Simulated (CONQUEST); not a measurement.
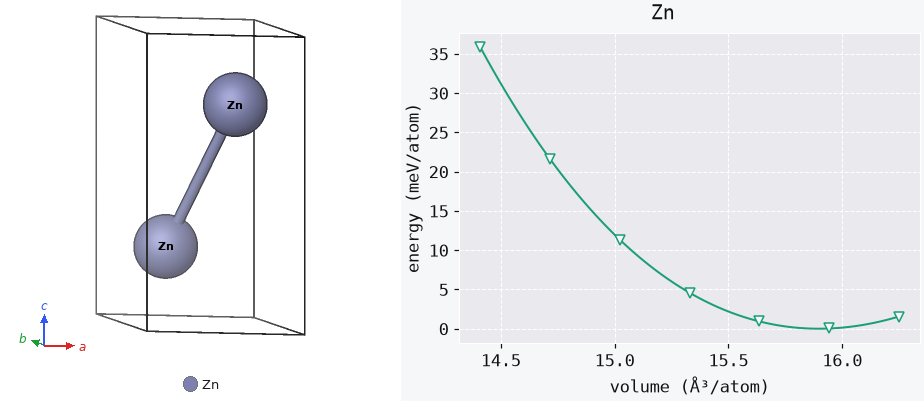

The plot gives the computed energy against volume for Zn, space group P6_3/mmc (No. 194). The conventional cell is drawn beside the plot.

Starting cell:
```cif
data_structure
_symmetry_space_group_name_H-M 'P 1'
_symmetry_Int_Tables_number 1
_cell_length_a 2.6700
_cell_length_b 4.6246
_cell_length_c 4.9660
_cell_angle_alpha 90.000
_cell_angle_beta 90.000
_cell_angle_gamma 90.000
_cell_volume 61.32
loop_
_atom_site_label
_atom_site_type_symbol
_atom_site_fract_x
_atom_site_fract_y
_atom_site_fract_z
_atom_site_occupancy
Zn1 Zn 0.00000 0.33333 0.25000 1
Zn2 Zn 0.50000 0.83333 0.25000 1
Zn3 Zn 0.00000 0.66667 0.75000 1
Zn4 Zn 0.50000 0.16667 0.75000 1
```

How it was computed, with CONQUEST 1.3: DFT in numerical atomic orbitals with pseudopotentials, no spin polarisation; energies at scaled volumes of the given cell, shape and fractions fixed, counted from the fit's minimum, third-order Birch-Murnaghan fit. Level: PBE.

| setting | value |
| --- | --- |
| k mesh | 8×5×5 |
| occupations | Fermi–Dirac |
| smearing width | 0.05 eV |
| potentials | PseudoDojo NC PBE |
| program settings | basis DZP, grid points 32,48,48 |

From this curve and the settings, what does the calculation give for the pressure at the same points?

The pressure falls from 8.43 GPa at volume 14.41 Å³/atom to −1.37 GPa at 16.25 Å³/atom, and changes sign near 15.89 Å³/atom.

```tsv
volume (Å³/atom)	pressure (GPa)
14.41	8.43
14.72	6.27
15.02	4.54
15.33	2.63
15.64	1.21
15.94	-0.24
16.25	-1.37
```

Keep in mind: shape and atomic fractions are frozen while scaling, which makes layered, chain and framework solids too stiff.

The PBE equation of state behind this needed 4 min on one thread of Intel Xeon 6975P-C (Granite Rapids). The host was shared, so the time is rough.
